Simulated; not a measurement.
## Phonons of SrHg (Pm-3m) against volume

Does SrHg (Pm-3m) expand much on heating, by its phonons?

Method: DFT PBEsol, scalar-relativistic, plane waves, PAW; PAW set soft_1.

### Step 1. Starting point

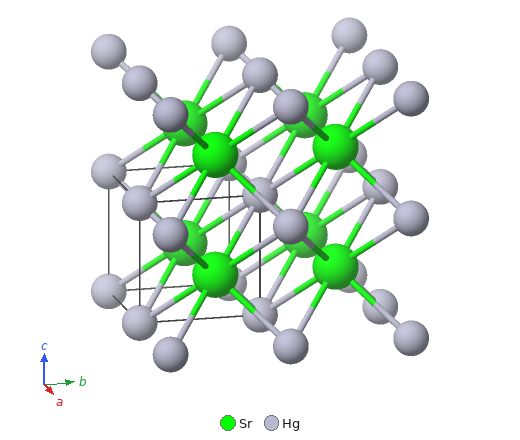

Start, viewed slightly off an axis; strontium green, mercury light grey. 2×2×2 cells are drawn. Some periodic images of atoms are drawn too.

### Step 2. Response at finite wavevector

The cell comes from relaxations at this level that are not shown. Stability and thermal properties need the whole zone. Linear response on a 4×4×4 q mesh gives force constants as far as a supercell of that size would.

File input.yaml:

```yaml
crystal:
  lattice:
    - [3.9180003501, 0.0, 0.0]
    - [0.0, 3.9180003501, 0.0]
    - [0.0, 0.0, 3.9180003501]
  atoms:
    - { symbol: Sr, position: [0.5, 0.5, 0.5] }
    - { symbol: Hg, position: [0.0, 0.0, 0.0] }
kpoints:
  mp_grid: { grid: [12, 12, 12] }
hamiltonian:
  xc: pbesol
  pseudopotentials: { kind: paw, paw: { folder: soft_1 }, xc_functional: pbe }
scf:
  occupations: { method: methfessel_paxton, width: 0.2 }
output:
  eigenvalues: true
phonons:
  method: dfpt
  qmesh: [4, 4, 4]
  temperatures: { t_max: 1000, t_step: 50 }
  qpath:
    path:
      - [[0.0, 0.0, 0.0], [0.0, 0.5, 0.0], [0.5, 0.5, 0.0], [0.0, 0.0, 0.0], [0.5, 0.5, 0.5], [0.0, 0.5, 0.0]]
      - [[0.5, 0.5, 0.5], [0.5, 0.5, 0.0]]
    npoints: 10
```

The run is started by

```sh
> dft run input.yaml --threads 4 --pin off --max-ram 10240MiB --backend cpu --events-out ev --progress --plain --runs-dir out
```

Numbers of over 12 decimals in the logs are rounded to 6 here.

The log of the run:

```text
Engine: dft, aarch64-unknown-linux-gnu
Pseudopotentials: kind: paw
Pseudopotential: Sr, paw, valence charge 10, recommended cutoff 420 eV (normal), soft_1/Sr.paw
Pseudopotential: Hg, paw, valence charge 20, recommended cutoff 420 eV (normal), soft_1/Hg.paw
Functional definition: PBEsol
  exchange = pbesol_x
  correlation = pbesol_c
Crystal: 2 atoms, lattice volume = 60.144 Å³
Basis set: ecut = 420 eV, 1189 PW (Γ), exchange–correlation on 54×54×54 points (8 copies of the dense FFT grid, shifted against one another)
Bands: 19, of which v1, the nominal top of the filled ones, is band 15 counted from 1 (14 counted from 0)
Symmetry: 48 space group operations
k-points: 84 of 1728
Non-local potential: Sr, projectors of the file, l = 0: 3, l = 1: 2, l = 2: 2
Non-local potential: Hg, projectors of the file, l = 0: 3, l = 1: 2, l = 2: 2, l = 3: 1
PAW form: soft (Blöchl's): semilocal exchange-correlation on the pseudo side does not see the compensation charge
PAW frozen core: Sr, regenerated for the run's functional, and the local potential with it (the file was generated under x = pbe(κ = 0.804, μ = 0.219515), c = pbe(β = 0.066725))
PAW frozen core: Hg, regenerated for the run's functional, and the local potential with it (the file was generated under x = pbe(κ = 0.804, μ = 0.219515), c = pbe(β = 0.066725))
PAW one-centre angular grid: Sr, 110 points (default); XC on 64 Gauss nodes
PAW one-centre angular grid: Hg, 590 points (default); XC on 64 Gauss nodes
Initial density: superposition of atomic densities (chi_scale 0.1, normalization cell, long waves kept (reshape's long-wave potential 0.00 eV rms))
Initial wavefunctions: pseudopotential atomic-orbital guess
Functional: x = pbesol(κ = 0.804, μ = 0.123457), c = pbesol(β = 0.046)
SCF iter   1: F=—  HF=-17166.026288 eV  |F-HF|=—  |Δ(HF+E_count)|=         —  Δρ=9.07e-2  dr2=9.31e0  ethr=3.10e-3  ⟨swp⟩=7.2  Hψ=9403  notcnv=0
preconditioner: auto → Kerker (q_TF=auto, 2.430 Å⁻¹)  [metal: Δε(μ)=0.015 eV  Ē_g=10.540 eV  σ=0.200 eV  W_gap=0.06  n_scr=18 (ndim 8)  ℏωp=21.4 eV  f_vac=0.000  D(μ)=1.62/eV (n_scr^D=6)]
SCF iter   2: F=—  HF=-17163.859460 eV  |F-HF|=—  |Δ(HF+E_count)|=    2.17e0  S|Δr|=    0.00e0  Δρ=2.96e-2  dr2=1.38e0  ethr=3.10e-3  ⟨swp⟩=2.9  Hψ=3927  notcnv=0
SCF iter   3: F=—  HF=-17163.449176 eV  |F-HF|=—  |Δ(HF+E_count)|=   4.10e-1  S|Δr|=    0.00e0  Δρ=1.29e-2  dr2=2.40e-1  ethr=3.10e-3  ⟨swp⟩=2.8  Hψ=2935  notcnv=0  defer=1
SCF iter   4: F=—  HF=-17163.360338 eV  |F-HF|=—  |Δ(HF+E_count)|=   8.88e-2  S|Δr|=    0.00e0  Δρ=3.86e-3  dr2=1.02e-2  ethr=8.00e-4  ⟨swp⟩=2.3  Hψ=2848  notcnv=0  defer=1
SCF iter   5: F=—  HF=-17163.357519 eV  |F-HF|=—  |Δ(HF+E_count)|=   2.82e-3  S|Δr|=    0.00e0  Δρ=8.09e-4  dr2=4.97e-4  ethr=3.41e-5  ⟨swp⟩=2.0  Hψ=2311  notcnv=0  defer=1
SCF iter   6: F=—  HF=-17163.357531 eV  |F-HF|=—  |Δ(HF+E_count)|=   1.11e-5  S|Δr|=    0.00e0  Δρ=1.68e-4  dr2=2.36e-5  ethr=1.66e-6  ⟨swp⟩=2.3  Hψ=2400  notcnv=0  defer=1
SCF iter   7: F=—  HF=-17163.357525 eV  |F-HF|=—  |Δ(HF+E_count)|=   5.18e-6  S|Δr|=    0.00e0  Δρ=3.96e-5  dr2=1.05e-6  ethr=7.87e-8  ⟨swp⟩=2.1  Hψ=2416  notcnv=0  defer=1
SCF iter   8: F=—  HF=-17163.357529 eV  |F-HF|=—  |Δ(HF+E_count)|=   3.66e-6  S|Δr|=    0.00e0  Δρ=7.28e-6  dr2=2.91e-8  ethr=3.49e-9  ⟨swp⟩=2.0  Hψ=2443  notcnv=0  defer=1
SCF iter   9: F=—  HF=-17163.357529 eV  |F-HF|=—  |Δ(HF+E_count)|=   1.20e-8  S|Δr|=    0.00e0  Δρ=1.07e-6  dr2=6.23e-10  ethr=9.69e-11  ⟨swp⟩=2.5  Hψ=2427  notcnv=0  defer=1
SCF iter  10: F=—  HF=-17163.357529 eV  |F-HF|=—  |Δ(HF+E_count)|=  2.55e-10  S|Δr|=    0.00e0  Δρ=2.61e-7  dr2=5.44e-11  ethr=2.08e-12  ⟨swp⟩=2.7  Hψ=2931  notcnv=0  defer=1
SCF iter  11: F=-17163.357529 eV  HF=-17163.357529 eV  |F-HF|=0.00e0  |Δ(HF+E_count)|=  1.09e-11  S|Δr|=    0.00e0  Δρ=5.46e-8  dr2=1.51e-12  ethr=1.00e-12  ⟨swp⟩=8.7  Hψ=9275  notcnv=0
SCF 1 converged in 11 iterations: F = -17163.357529 eV  dr2 = 1.51e-12
  greatest PAW one-centre occupation: 1.000 electrons in one spin orbital (limit 2), on the Hg atom at site 1 (counted from 0), in its partial waves of l = 0
Initial density: read from a saved state, or passed on in memory by an earlier SCF of this step, an earlier step, the calling program or the single point that the run made first
iter 1 solved again at ethr=9.37e-7 eV; its pass at ethr=3.10e-3 eV (dr2=2.81e-4 eV) is discarded
SCF iter   1: F=—  HF=-17163.357527 eV  |F-HF|=—  |Δ(HF+E_count)|=         —  Δρ=1.84e-6  dr2=8.85e-10  ethr=9.37e-7  ⟨swp⟩=4.1  Hψ=13421  notcnv=0
eigensolver tolerance schedule: the retry pair's looser diagonalisation over-reported the residual by 317746.80 of it (diagonalisation noise at an unbounded share of the residual, at the tolerance the schedule requests for it); recorded, not acted on — ethr = c·dr2/N_el stays at c = 1.0e-1
preconditioner: auto → Kerker (q_TF=auto, 2.430 Å⁻¹)  [metal: Δε(μ)=0.008 eV  Ē_g=12.056 eV  σ=0.200 eV  W_gap=0.03  n_scr=18 (ndim 8)  ℏωp=21.4 eV  f_vac=0.000  D(μ)=1.71/eV (n_scr^D=6)]
SCF iter   2: F=—  HF=-17163.357529 eV  |F-HF|=—  |Δ(HF+E_count)|=   2.40e-6  S|Δr|=    0.00e0  Δρ=9.01e-7  dr2=2.19e-10  ethr=2.95e-12  ⟨swp⟩=4.8  Hψ=5334  notcnv=0
SCF iter   3: F=—  HF=-17163.357529 eV  |F-HF|=—  |Δ(HF+E_count)|=  2.18e-11  S|Δr|=    0.00e0  Δρ=5.74e-7  dr2=8.24e-11  ethr=1.00e-12  ⟨swp⟩=1.0  Hψ=1596  notcnv=0
SCF iter   4: F=—  HF=-17163.357529 eV  |F-HF|=—  |Δ(HF+E_count)|=  1.46e-11  S|Δr|=    0.00e0  Δρ=3.78e-7  dr2=3.71e-11  ethr=1.00e-12  ⟨swp⟩=1.0  Hψ=1596  notcnv=0
SCF iter   5: F=—  HF=-17163.357529 eV  |F-HF|=—  |Δ(HF+E_count)|=  7.28e-12  S|Δr|=    0.00e0  Δρ=2.42e-7  dr2=1.56e-11  ethr=1.00e-12  ⟨swp⟩=1.0  Hψ=1596  notcnv=0
SCF iter   6: F=-17163.357529 eV  HF=-17163.357529 eV  |F-HF|=0.00e0  |Δ(HF+E_count)|=  7.28e-12  S|Δr|=    0.00e0  Δρ=1.56e-7  dr2=6.87e-12  ethr=1.00e-12  ⟨swp⟩=3.2  Hψ=3432  notcnv=0
SCF 2 converged in 6 iterations: F = -17163.357529 eV  dr2 = 6.87e-12
phonons: the bands overlap, so this run is a metal and interpolates without the dipole-dipole term. If the crystal is really an insulator or semiconductor, its LO-TO splitting is missing
NSCF: frozen V_eff on 84 k-points
NSCF: frozen V_eff on 196 k-points
DFPT response loops at q = (0, 0, 0) (fractional): preconditioner auto → Kerker (q_TF=auto, 2.430 Å⁻¹) (partly filled bands, converged f_vac=0.000); β = 1.00, the filter's whole step (`scf.mixing.beta` (0.50) is not read by the response loops under this deck's `scf.mixing.preconditioner`; to damp them name `kerker` or `kerker_dos`, under which they read `scf.mixing.beta`, and type it under 1.00, their step now; both keys bind the ground state too); Broyden in place of MSR1
NSCF: frozen V_eff on 1176 k-points
DFPT response loops at q = (0, 0, 0.25) (fractional): mixed as the last ones told, above
NSCF: frozen V_eff on 686 k-points
DFPT response loops at q = (0, 0, -0.5) (fractional): mixed as the last ones told, above
NSCF: frozen V_eff on 2016 k-points
DFPT response loops at q = (0, 0.25, 0.25) (fractional): mixed as the last ones told, above
NSCF: frozen V_eff on 1176 k-points
DFPT response loops at q = (0, 0.25, -0.5) (fractional): mixed as the last ones told, above
NSCF: frozen V_eff on 686 k-points
DFPT response loops at q = (0, -0.5, -0.5) (fractional): mixed as the last ones told, above
NSCF: frozen V_eff on 1872 k-points
DFPT response loops at q = (0.25, 0.25, 0.25) (fractional): mixed as the last ones told, above
NSCF: frozen V_eff on 2016 k-points
DFPT response loops at q = (0.25, 0.25, -0.5) (fractional): mixed as the last ones told, above
NSCF: frozen V_eff on 1176 k-points
DFPT response loops at q = (0.25, -0.5, -0.5) (fractional): mixed as the last ones told, above
NSCF: frozen V_eff on 392 k-points
DFPT response loops at q = (-0.5, -0.5, -0.5) (fractional): mixed as the last ones told, above
SCF converged after 11 iterations
Stability not checked: this state was not tested for a lower state beside it, because cold or Methfessel-Paxton smearing, or corrected tetrahedra, fill the levels in a way that the test cannot read (fill_not_monotonic; see scf.lower_state_search)
Free energy (F): -17163.357529 eV
Harris-Foulkes:  -17163.357529 eV  (|F-HF|=0.00e0)
Internal energy: -17163.353270 eV  (E = F + TS)
E sigma→0 (E₀):  -17163.356464 eV
Entropy (-TS):   -0.004259 eV (-2.130 meV/atom)
Fermi energy:    10.762237 eV
--- Per-component energies (eV) ---
  E_band       = -549.656961
  E_kinetic    = 808.068212
  E_local      = -3746.890716  (includes V_loc(G=0)·N_el)
  E_nonlocal   = 319.630478
  E_hartree    = 1487.304669
  E_xc         = -383.003887
  E_vxc        = -404.826271  (∫ρ·V_xc dr)
  E_paw        = -12452.514827  (= ΣΔE_a)
  E_vpaw       = -500.248416  (= ΣTr[D̂ρ^β])
  E_aug_tail   = 0.000430  (compensation charges beyond the density's cutoff)
  E_ewald      = -3196.410686
  E_core_change = 0.463058  (= ΣΔE_core)
  E_smearing   = -0.004259  (= −TS)
  E_closure    = -0.000000  (closes the sum)
  Σ components = -17163.357529   (vs F -17163.357529, Δ=0.00e0)
--- Band table (eV; the first three rows and the last of 84) ---
  k-point 0: bands = [... 11 lower, 3.7460, 3.7460, 3.8327, 12.3762, 12.3762, 14.9735, 14.9735, 14.9735]
  k-point 1: bands = [... 11 lower, 3.7415, 3.7480, 3.9199, 12.2423, 12.3788, 14.6264, 14.6817, 14.6817]
  k-point 2: bands = [... 11 lower, 3.7292, 3.7536, 4.1805, 11.6557, 12.3861, 14.1692, 14.1692, 14.4266]
  k-point 83: bands = [... 11 lower, 4.0067, 4.0067, 8.3313, 9.8101, 9.8101, 9.8101, 16.2132, 16.2132]
--- Phonons (Γ-DFPT): 2 representative perturbations + reference (Σ response iterations 6) ---
  ASR residual: 3.028e-5 → 0.000e0 eV/Å²; symmetrization residual: 2.461e-5 eV/Å²
  ASR residual per site (eV/Å²): 3.03e-5 3.35e-6
  Γ frequencies (cm⁻¹): 0.00 0.00 0.00 90.53 90.53 90.53
--- Phonons (arbitrary-q DFPT): 10 irreducible q on the 4×4×4 mesh ---
  q = [0.0000, 0.0000, 0.0000] (star 1, of the zone-centre solve; hermiticity 2.68e-5, symmetrization 6.24e-12): -0.00 0.00 0.00 90.53 90.53 90.53
  q = [0.0000, 0.0000, 0.2500] (star 6, 4 solved perturbations in 1848 linear systems a pass and spin channel, the states on 588 of 1728 k-point pairs; hermiticity 2.68e-5, symmetrization 4.16e-12): 33.68 33.68 43.24 86.04 86.04 101.26
  q = [0.0000, 0.0000, -0.5000] (star 3, 4 solved perturbations in 1078 linear systems a pass and spin channel, the states on 343 of 1728 k-point pairs; hermiticity 1.40e-13, symmetrization 1.39e-11): 50.02 51.10 51.10 78.91 78.91 115.07
  q = [0.0000, 0.2500, 0.2500] (star 12, 4 solved perturbations in 3108 linear systems a pass and spin channel, the states on 1008 of 1728 k-point pairs; hermiticity 1.08e-5, symmetrization 1.95e-13): 30.14 42.69 50.82 81.23 101.60 101.86
  q = [0.0000, 0.2500, -0.5000] (star 12, 6 solved perturbations on 588 of 1728 k-point pairs; hermiticity 2.01e-5, symmetrization 1.69e-13): 37.32 43.82 51.21 74.31 102.72 116.17
  q = [0.0000, -0.5000, -0.5000] (star 3, 4 solved perturbations in 1078 linear systems a pass and spin channel, the states on 343 of 1728 k-point pairs; hermiticity 5.53e-6, symmetrization 2.28e-12): 31.92 31.92 48.61 70.12 117.50 117.50
  q = [0.2500, 0.2500, 0.2500] (star 8, 2 solved perturbations on 936 of 1728 k-point pairs; hermiticity 9.23e-6, symmetrization 2.76e-12): 41.47 41.47 47.46 98.49 101.34 101.34
  q = [0.2500, 0.2500, -0.5000] (star 12, 4 solved perturbations in 3108 linear systems a pass and spin channel, the states on 1008 of 1728 k-point pairs; hermiticity 1.29e-5, symmetrization 2.88e-12): 35.59 41.92 50.02 98.54 101.64 116.51
  q = [0.2500, -0.5000, -0.5000] (star 6, 4 solved perturbations in 1848 linear systems a pass and spin channel, the states on 588 of 1728 k-point pairs; hermiticity 8.25e-6, symmetrization 6.34e-13): 39.04 39.04 46.52 95.98 118.52 118.52
  q = [-0.5000, -0.5000, -0.5000] (star 1, 2 solved perturbations on 196 of 1728 k-point pairs; hermiticity 9.18e-14, symmetrization 1.18e-11): 44.64 44.64 44.64 119.63 119.63 119.63
  sum rule: each row above includes the acoustic sum rule's correction from the zone centre's row sums; it moved no ω² by more than (0.31 cm⁻¹)²
  mesh force constants: q→R imaginary residual 2.01e-18; ASR residual 3.028e-5 → 0.000e0 eV/Å²; symmetrization residual 1.776e-15 eV/Å²
  interpolated dispersion: 62 rows × 6 modes
  density of states and harmonic sums: on the 16×16×16 q-mesh, interpolated from the force constants of a 4×4×4 supercell (no non-analytic term)
  largest difference from the sums on the solved wave vectors: F 1.60e-2 eV, S 1.99e-5 and C_V 3.98e-6 eV/K
  zero-point energy: 0.026311 eV/cell   skipped modes (ω ≤ 0): 3   left out of the sums: 1.22e-4 of the cell's modes: C_V's classical limit lies that fraction below 3 k_B per atom; for a crystal, a wire or a layer, F and S can be off by more, and a phonons.interpolated_qmesh denser along its periods is the remedy for the sampling
```

Elapsed: 8.8 min, on 4 threads of Arm Neoverse V1, shared host; peak memory 2.4 GiB.

This step gave:

- volume per atom: 30.07 Å³
- gap on the k-mesh: 0 eV
- sum-rule residual before enforcement: 3.03e-5 eV/Å²
- lowest frequency on the path: 0 cm⁻¹
- point group: m-3m
- highest frequency on the path or at a solved wavevector: 119.6 cm⁻¹
- mean frequency: 70.7 cm⁻¹
- Debye temperature (second moment): 143 K
- logarithmic mean frequency: 63.6 cm⁻¹
- highest optical mode at the zone centre (no LO-TO term): 90.53 cm⁻¹
- lowest optical zone-centre mode: 90.53 cm⁻¹
- lowest mode on the q mesh (acoustic modes at Γ apart): 30.14 cm⁻¹
- zero-point energy per atom: 13.16 meV
- heat capacity at 300 K: 24.66 J/(mol atoms K)
- vibrational entropy at 300 K: 54.69 J/(mol atoms K)
- edges of the widest gap between branches, on path and mesh: 51.7, 70.1 cm⁻¹

Frequencies (cm⁻¹) solved at each irreducible wavevector; negative means imaginary. Frequencies by wavevector, by row:

| q in reciprocal lattice units | star | mode 1 | mode 2 | mode 3 | mode 4 | mode 5 | mode 6 |
| --- | --- | --- | --- | --- | --- | --- | --- |
| 0 0 0 | 1 | 0 | 0 | 0 | 90.5 | 90.5 | 90.5 |
| 0 0 0.25 | 6 | 33.7 | 33.7 | 43.2 | 86 | 86 | 101.3 |
| 0 0 -0.5 | 3 | 50 | 51.1 | 51.1 | 78.9 | 78.9 | 115.1 |
| 0 0.25 0.25 | 12 | 30.1 | 42.7 | 50.8 | 81.2 | 101.6 | 101.9 |
| 0 0.25 -0.5 | 12 | 37.3 | 43.8 | 51.2 | 74.3 | 102.7 | 116.2 |
| 0 -0.5 -0.5 | 3 | 31.9 | 31.9 | 48.6 | 70.1 | 117.5 | 117.5 |
| 0.25 0.25 0.25 | 8 | 41.5 | 41.5 | 47.5 | 98.5 | 101.3 | 101.3 |
| 0.25 0.25 -0.5 | 12 | 35.6 | 41.9 | 50 | 98.5 | 101.6 | 116.5 |
| 0.25 -0.5 -0.5 | 6 | 39 | 39 | 46.5 | 96 | 118.5 | 118.5 |
| -0.5 -0.5 -0.5 | 1 | 44.6 | 44.6 | 44.6 | 119.6 | 119.6 | 119.6 |

Symmetry leaves 10 wavevectors to solve. The lowest mode among them, the acoustic zeros apart, lies at q = (0, 0.25, 0.25) and is real, 30.1 cm⁻¹.

### Step 3. Relaxing at another volume, volume ratio 0.97

The volume is scaled by 0.97 and held; symmetry leaves nothing to relax, so this is a single point. The modes can then be followed against volume.

input.yaml, the sections that differ from step 2:

```yaml
crystal:
  lattice:
    - [3.878421883, 0.0, 0.0]
    - [0.0, 3.878421883, 0.0]
    - [0.0, 0.0, 3.878421883]
  atoms:
    - { symbol: Sr, position: [0.5, 0.5, 0.5] }
    - { symbol: Hg, position: [0.0, 0.0, 0.0] }
output:
  forces: true
  stress: true
  eigenvalues: true
# kpoints, hamiltonian, scf: as in step 2
# phonons: removed
```

The log of the run:

```text
[...]
Crystal: 2 atoms, lattice volume = 58.340 Å³
Basis set: ecut = 420 eV, 1189 PW (Γ), exchange–correlation on 54×54×54 points (8 copies of the dense FFT grid, shifted against one another)
Bands: 19, of which v1, the nominal top of the filled ones, is band 15 counted from 1 (14 counted from 0)
Symmetry: 48 space group operations
[...]
k-points: 84 of 1728
[...]
--- Band table (eV; the first three rows and the last of 84) ---
  k-point 0: bands = [... 11 lower, 4.1099, 4.1099, 4.1273, 12.7969, 12.7969, 15.4946, 15.4946, 15.4946]
  k-point 1: bands = [... 11 lower, 4.1052, 4.1121, 4.2182, 12.6688, 12.7978, 15.1535, 15.1849, 15.1849]
  k-point 2: bands = [... 11 lower, 4.0927, 4.1181, 4.4897, 12.0952, 12.8004, 14.6464, 14.6464, 14.9419]
  k-point 83: bands = [... 11 lower, 4.3876, 4.3876, 8.7875, 10.1494, 10.1494, 10.1494, 16.8224, 16.8224]
[key lines of the parts left out:]
SCF converged after 8 iterations
Free energy (F): -17163.351646 eV
Fermi energy:    11.175285 eV
P = ⅓ Tr σ = 1.0750 GPa (10.750 kbar)
```

Elapsed: 1.6 s, on 4 threads; peak memory 0.38 GiB; 5.8 s of CPU time.

Numbers from this step:

| Property | Result |
| --- | --- |
| pressure | 1.075 GPa |
| volume per atom | 29.17 Å³ |

The run ends at a pressure of 1.08 GPa.

(Part 1 of 2 ends here.)

[Logs are printed without paths, hosts, clocks, repeated set-up lines and the standing remarks that a program may print on its own settings, such as how far it seeks lower states.]

[Hosts, paths, dates, database ids (printed as entryN), source tags and the programs' standing remarks are cut or masked in the printed files.]
